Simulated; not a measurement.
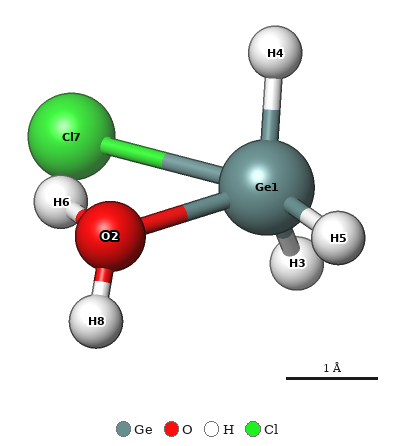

Fig. 1: The input geometry (ball-and-stick view, seen at a tilt; atoms are numbered from 1 in the order of the input). Sticks mark near contacts.

# GeH₅ClO: geometry relaxation

- system: GeH₅ClO
- method: RKS PBE0-D4/def2-SVP

The input holds or restrains some coordinates. Figures and captions count atoms from 1; the log counts them from 0 in places.

**The program's output**
```
Functional definition: PBE0
  name "PBE0"
  cite "Adamo & Barone, J. Chem. Phys. 110, 6158 (1999) doi:10.1063/1.478522"
  cite "Perdew, Burke & Ernzerhof, Phys. Rev. Lett. 77, 3865 (1996) doi:10.1103/PhysRevLett.77.3865"
  parent pbe
  parameter a = 0.25
  parameter kappa = 0.804
  parameter beta = 0.06672455060314922
  exchange = (1 - a)*pbe_x(kappa = kappa, mu = beta*pi^2/3) + a*exact_x
  correlation = pbe_c(beta = beta)
928 factors; integrals over basis functions are off by at most 3.1e-4 eV
mean field evaluation 1: about -71140.3896 eV, gradient 4.0e1 eV
mean field evaluation 2: about -71137.2453 eV, gradient 5.8e1 eV
mean field evaluation 4: about -71143.0697 eV, gradient 1.7e0 eV
mean field evaluation 8: about -71143.0844 eV, gradient 1.1e-1 eV
mean field -71143.08438380 eV, -2614.4601285902 hartree, gradient 1.7e-5 eV, S^2 0.000000; 0 other end points of the search recorded, 0 dependent functions left out
the calculation of the forces begins
reference -71143.08440705 eV, -2614.4601294446 hartree; 31, 31 occupied and 58, 58 virtual orbitals, 928 factors
relax step   1: F+E_penalty+E_count = -71143.20400924 eV  Δ(F+E_penalty+E_count) = +0.000e0 eV  max|allowed force component| = 5.219e-1 eV/Å  Δτ_max = 0.0000 Å  (25 SCF iters, accepted)
  distance Ge 0 - Cl 6 held at 2.695695 Å   reaction = -2.8940e-1 eV/Å
  distance O 1 - H 5 held at 1.096550 Å   reaction = +2.7823e-1 eV/Å
  distance Ge 0 - O 1 held at 1.999142 Å   reaction = +7.7303e-1 eV/Å
  distance H 5 - Cl 6 held at 1.685551 Å   reaction = +2.8611e-2 eV/Å
these checks for a lower state are left out or cut short: starts, cluster_reference, orbital_swaps, neighbouring_geometries, increment
928 factors; integrals over basis functions are off by at most 3.2e-4 eV
mean field evaluation 16: about -71143.0863 eV, gradient 3.6e0 eV
mean field -71143.12591460 eV, -2614.4616548189 hartree, gradient 1.1e-5 eV, S^2 0.000000; 0 other end points of the search recorded, 0 dependent functions left out
the calculation of the forces begins
reference -71143.12593797 eV, -2614.4616556776 hartree; 31, 31 occupied and 58, 58 virtual orbitals, 928 factors
relax step   2: F+E_penalty+E_count = -71143.24533845 eV  Δ(F+E_penalty+E_count) = -4.133e-2 eV  max|allowed force component| = 1.140e-1 eV/Å  Δτ_max = 0.0612 Å  (28 SCF iters, accepted)
  distance Ge 0 - Cl 6 held at 2.695695 Å   reaction = -2.7061e-1 eV/Å
  distance O 1 - H 5 held at 1.096550 Å   reaction = +1.7315e-1 eV/Å
  distance Ge 0 - O 1 held at 1.999142 Å   reaction = +4.6362e-1 eV/Å
  distance H 5 - Cl 6 held at 1.685551 Å   reaction = -1.7832e-2 eV/Å
these checks for a lower state are left out or cut short: starts, cluster_reference, orbital_swaps, neighbouring_geometries, increment
928 factors; integrals over basis functions are off by at most 3.3e-4 eV
mean field -71143.12867847 eV, -2614.4617563890 hartree, gradient 1.0e-5 eV, S^2 0.000000; 0 other end points of the search recorded, 0 dependent functions left out
the calculation of the forces begins
reference -71143.12870187 eV, -2614.4617572492 hartree; 31, 31 occupied and 58, 58 virtual orbitals, 928 factors
relax step   3: F+E_penalty+E_count = -71143.24799975 eV  Δ(F+E_penalty+E_count) = -2.661e-3 eV  max|allowed force component| = 5.396e-2 eV/Å  Δτ_max = 0.0340 Å  (28 SCF iters, accepted)
  distance Ge 0 - Cl 6 held at 2.695695 Å   reaction = -2.6283e-1 eV/Å
  distance O 1 - H 5 held at 1.096550 Å   reaction = +2.1543e-1 eV/Å
  distance Ge 0 - O 1 held at 1.999142 Å   reaction = +3.9693e-1 eV/Å
  distance H 5 - Cl 6 held at 1.685551 Å   reaction = -2.5920e-2 eV/Å
these checks for a lower state are left out or cut short: starts, cluster_reference, orbital_swaps, neighbouring_geometries, increment
928 factors; integrals over basis functions are off by at most 3.3e-4 eV
mean field evaluation 32: about -71143.1291 eV, gradient 2.6e-4 eV
mean field -71143.12908655 eV, -2614.4617713858 hartree, gradient 1.3e-5 eV, S^2 0.000000; 0 other end points of the search recorded, 0 dependent functions left out
the calculation of the forces begins
reference -71143.12910996 eV, -2614.4617722462 hartree; 31, 31 occupied and 58, 58 virtual orbitals, 928 factors
relax step   4: F+E_penalty+E_count = -71143.24840550 eV  Δ(F+E_penalty+E_count) = -4.057e-4 eV  max|allowed force component| = 1.412e-2 eV/Å  Δτ_max = 0.0088 Å  (23 SCF iters, accepted)
```

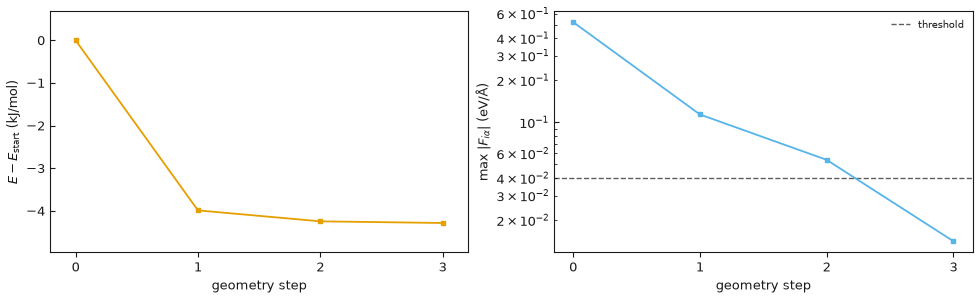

Fig. 2: Progress of the restrained relaxation, step by step (the first geometry is step 0 here and step 1 in the log).

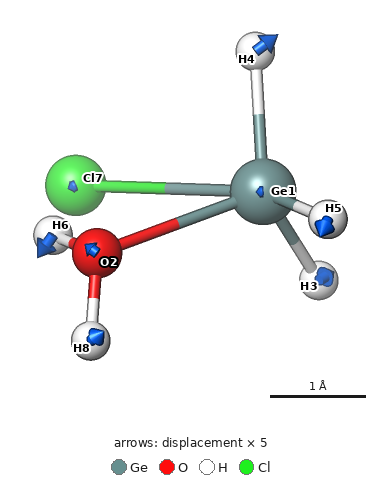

Fig. 3: The starting structure with the displacements as blue arrows, magnified 5 times (ball-and-stick view, seen at a tilt). The two geometries are laid on each other by the best rigid fit. The largest moves after the best rigid fit, 0.061 Å, are those of H4 and H6. Largest moves by element: H 0.061 Å, O 0.034 Å, Cl 0.019 Å, Ge 0.016 Å. Among the contacts that change: Ge1–H4 1.487 → 1.523 Å, Ge1–H3 1.494 → 1.527 Å, Ge1–H5 1.526 → 1.557 Å, O2–H8 0.962 → 0.968 Å. Among the angles that change: Ge1–O2–H8 118.2° → 114.8°, H3–Ge1–H4 124.6° → 121.6°, O2–Ge1–H3 112.6° → 115.0°. Over 3 geometry steps the energy falls by 4.28 kJ/mol. The largest force component left free by the constraints goes from 0.52 to 0.014 eV/Å. (Atoms are counted from 1 in the order of the input.)

```
  distance Ge 0 - Cl 6 held at 2.695695 Å   reaction = -2.6352e-1 eV/Å
  distance O 1 - H 5 held at 1.096550 Å   reaction = +1.9578e-1 eV/Å
  distance Ge 0 - O 1 held at 1.999142 Å   reaction = +4.0833e-1 eV/Å
  distance H 5 - Cl 6 held at 1.685551 Å   reaction = -2.0170e-2 eV/Å
928 factors; integrals over basis functions are off by at most 3.3e-4 eV
mean field -71143.12908655 eV, -2614.4617713858 hartree, gradient 1.3e-5 eV, S^2 0.000000; 1 other end points of the search recorded, 0 dependent functions left out
the calculation of the forces begins
reference -71143.12910996 eV, -2614.4617722462 hartree; 31, 31 occupied and 58, 58 virtual orbitals, 928 factors
Total energy: -71143.24842891 eV, -2614.4661571368 hartree
Atom 0 at    -0.406188    -0.723707     0.212111 Å, force     0.022377     0.287440     0.263021 eV/Å
Atom 1 at     0.470675     1.049304     0.502130 Å, force    -0.103853    -0.366923    -0.239625 eV/Å
Atom 2 at    -1.458231    -0.749691    -0.894798 Å, force     0.005726     0.001903     0.001741 eV/Å
Atom 3 at     0.616548    -1.841438     0.366118 Å, force    -0.001166     0.008242    -0.000982 eV/Å
Atom 4 at    -1.171717    -0.575755     1.560078 Å, force     0.005309     0.005354    -0.006297 eV/Å
Atom 5 at     0.930445     1.011911    -0.492674 Å, force    -0.080190     0.017152     0.196479 eV/Å
Atom 6 at     1.159548     0.034912    -1.846952 Å, force     0.150990     0.060952    -0.216217 eV/Å
Atom 7 at    -0.140979     1.794464     0.593989 Å, force     0.000807    -0.014121     0.001879 eV/Å
Dipole moment:    -0.542071     0.249390     0.612449 e Å
```

**Trajectory as extended XYZ (Å, eV, eV/Å), 4 frames, from step=1 to step=4**
```
8
Properties=species:S:1:pos:R:3:forces:R:3 step=1 energy=-71143.20401
Ge   -0.4181   -0.7350    0.2131    0.1131   0.8407   0.3472
O     0.4374    1.0476    0.5081    0.2808  -0.7560  -0.2274
H    -1.4470   -0.7056   -0.8695   -0.4095  -0.0802  -0.4655
H     0.6284   -1.7823    0.3564    0.4312  -0.5219   0.0201
H    -1.1581   -0.6221    1.5427   -0.2776   0.0347   0.4630
H     0.9377    0.9586   -0.4636   -0.1117   0.2111   0.0900
Cl    1.1516    0.0172   -1.8453    0.2133   0.1065  -0.1923
H    -0.1318    1.8216    0.5581   -0.2395   0.1651  -0.0352
8
Properties=species:S:1:pos:R:3:forces:R:3 step=2 energy=-71143.24534
Ge   -0.4142   -0.7250    0.2158    0.0993   0.3872   0.2701
O     0.4674    1.0467    0.4995   -0.1434  -0.3343  -0.2247
H    -1.4551   -0.7361   -0.8927   -0.0786  -0.0168  -0.0734
H     0.6267   -1.8168    0.3624    0.0522  -0.1140   0.0164
H    -1.1795   -0.5998    1.5602   -0.0280   0.0478   0.0646
H     0.9231    1.0078   -0.4971   -0.0472  -0.0304   0.1926
Cl    1.1606    0.0193   -1.8416    0.1688   0.0989  -0.2632
H    -0.1290    1.8039    0.5934   -0.0231  -0.0385   0.0175
8
Properties=species:S:1:pos:R:3:forces:R:3 step=3 energy=-71143.24800
Ge   -0.4047   -0.7279    0.2107   -0.0014   0.3285   0.2724
O     0.4675    1.0472    0.5022   -0.0809  -0.3173  -0.2560
H    -1.4580   -0.7484   -0.8963    0.0167  -0.0139   0.0150
H     0.6166   -1.8479    0.3677   -0.0132   0.0225  -0.0077
H    -1.1678   -0.5679    1.5600    0.0046  -0.0284  -0.0230
H     0.9303    1.0126   -0.4913   -0.0944   0.0173   0.2141
Cl    1.1590    0.0379   -1.8472    0.1536   0.0454  -0.2168
H    -0.1427    1.7944    0.5941    0.0149  -0.0540   0.0020
8
Properties=species:S:1:pos:R:3:forces:R:3 step=4 energy=-71143.24841
Ge   -0.4062   -0.7237    0.2121    0.0224   0.2874   0.2630
O     0.4707    1.0493    0.5021   -0.1039  -0.3669  -0.2396
H    -1.4582   -0.7497   -0.8948    0.0057   0.0019   0.0017
H     0.6165   -1.8414    0.3661   -0.0012   0.0082  -0.0010
H    -1.1717   -0.5758    1.5601    0.0053   0.0054  -0.0063
H     0.9304    1.0119   -0.4927   -0.0802   0.0172   0.1965
Cl    1.1595    0.0349   -1.8470    0.1510   0.0610  -0.2162
H    -0.1410    1.7945    0.5940    0.0008  -0.0141   0.0019
```

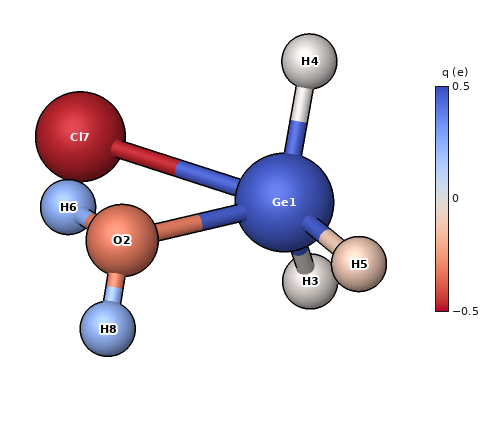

Fig. 4: Mulliken charges, as the colour of each atom (ball-and-stick view, seen at a tilt; atoms are numbered from 1 in the order of the input). By element: Ge +0.46, O −0.31, H −0.10 to +0.23 and Cl −0.47 e.

The run was set up as follows.

**Input file**
```yaml
crystal:
  periodic: [false, false, false]
  atoms:
    - {symbol: Ge, position_ang: [-0.418100, -0.735000, 0.213100]}
    - {symbol: O, position_ang: [0.437400, 1.047600, 0.508100]}
    - {symbol: H, position_ang: [-1.447000, -0.705600, -0.869500]}
    - {symbol: H, position_ang: [0.628400, -1.782300, 0.356400]}
    - {symbol: H, position_ang: [-1.158100, -0.622100, 1.542700]}
    - {symbol: H, position_ang: [0.937700, 0.958600, -0.463600]}
    - {symbol: Cl, position_ang: [1.151600, 0.017200, -1.845300]}
    - {symbol: H, position_ang: [-0.131800, 1.821600, 0.558100]}
basis:
  gaussian: {orbitals: def2-SVP}
hamiltonian: {xc: pbe0, dispersion: d4}
relax: {f_tol: 0.04, max_steps: 150, escape_saddle: false, constraints: [{distance: [0, 6]}, {distance: [1, 5]}, {distance: [0, 1]}, {distance: [5, 6]}]}
```

Launch command:
```bash
dft run in.yaml --threads 4 --pin off --events-out ev --progress --plain --max-ram 9574MiB
```

**Summary**

| quantity | value |
| --- | --- |
| outcome | converged under the restraints of the input |
| total energy | −71143.2484 eV |
| mean-field energy | −71143.1291 eV |
| dispersion energy | −0.1193 eV |
| SCF solution under orbital rotations | stable |
| largest force (length of the vector) at the end, held atoms and coordinates included | 0.450 eV/Å |
| dipole moment | 4.11 D |
| hardware | 4 threads of Arm Neoverse V1, 23 GiB of memory available, shared host |
| wall time | 6 s (CPU time 21 s) |
| peak memory | 0.19 GiB |
